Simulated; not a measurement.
# Charge states of La_B in BP

La on a B site (La_B) in BP (F4̄3m), in a supercell of 54 atoms. The energies are r²SCAN results of an electronic-structure code. Formation energies are given with chemical potentials of the pure elements. For B that is the B-rich limit. Other conditions shift all charge states alike, by an amount that depends on the compounds of La too. Each straight piece belongs to one charge state, whose charge is the slope; dots mark the transition levels.

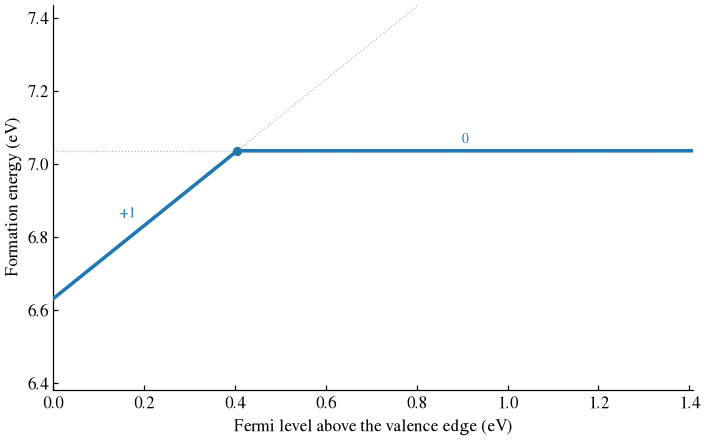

## Read from the plot

1. Which charge state is the lowest with the Fermi level 0.8 eV above the valence edge, and what does the defect cost there?
2. Where is the level ε(+1/0)?
3. Does it act as a donor or an acceptor when the Fermi level is in the middle of the gap?

## Answers

1. 0, at 7.04 eV.
2. 0.41 eV above the valence edge, which is 1.00 eV below the conduction edge.
3. Neither: it is neutral there.

Charge states from +1 to −1 were run. In charge state −1 carriers would sit in a band of the host, so it is left out. Charged states carry corrections for the periodic images and the potential's zero, of up to 0.78 eV. The gap is 1.41 eV in r²SCAN, as a rule still less than the measured one. La is taken from the pure element. If one of its compounds is more stable under these conditions, the defect costs more, by the same amount in every charge state.

Unless a measurement is named, the values are calculated.

Wall times in the study that this comes from, which may hold more runs than are used here, all on 4 threads of Arm Neoverse N1, shared host:

| run | level | formula | atoms | charge | k-mesh | cutoff | runs | wall time |
| --- | --- | --- | --- | --- | --- | --- | --- | --- |
| relaxation of atoms | r2SCAN, spin-polarised | LaB26P27 | 54 | -1 | 2×2×2 | 500 eV | 1 | 26 min |
| relaxation of atoms | r2SCAN | LaB26P27 | 54 | 0 | 2×2×2 | 500 eV | 1 | 8.8 min |
| relaxation of atoms | r2SCAN, spin-polarised | LaB26P27 | 54 | +1 | 2×2×2 | 500 eV | 1 | 26 min |
| relaxation of atoms | r2SCAN, spin-polarised | LaB26P27 | 54 | 0 | 2×2×2 | 500 eV | 1 | 30 min |
| relaxation of atoms | r2SCAN | BP | 2 | 0 | 6×6×6 | 500 eV | 1 | 2 s |
| SCF and fields at the nuclei, from a saved state | r2SCAN, spin-polarised | LaB26P27 | 54 | -1 | 2×2×2 | 500 eV | 1 | 98 s |
| SCF, from a saved state | r2SCAN | LaB26P27 | 54 | 0 | 2×2×2 | 500 eV | 3 | 45 to 69 s each |
| SCF and fields at the nuclei, from a saved state | r2SCAN, spin-polarised | LaB26P27 | 54 | +1 | 2×2×2 | 500 eV | 1 | 1.8 min |
| SCF and fields at the nuclei, from a saved state | r2SCAN, spin-polarised | LaB26P27 | 54 | 0 | 2×2×2 | 500 eV | 1 | 1.8 min |
| SCF and bands | r2SCAN | BP | 2 | 0 | 6×6×6 | 500 eV | 1 | 3.1 s |
| place-levels (post-processing) | r2SCAN | LaB26P27 | 54 | 0 | – | – | 1 | 0.55 s |

Each time is that of one step. Some steps read the files of earlier runs, which need not all be listed here.
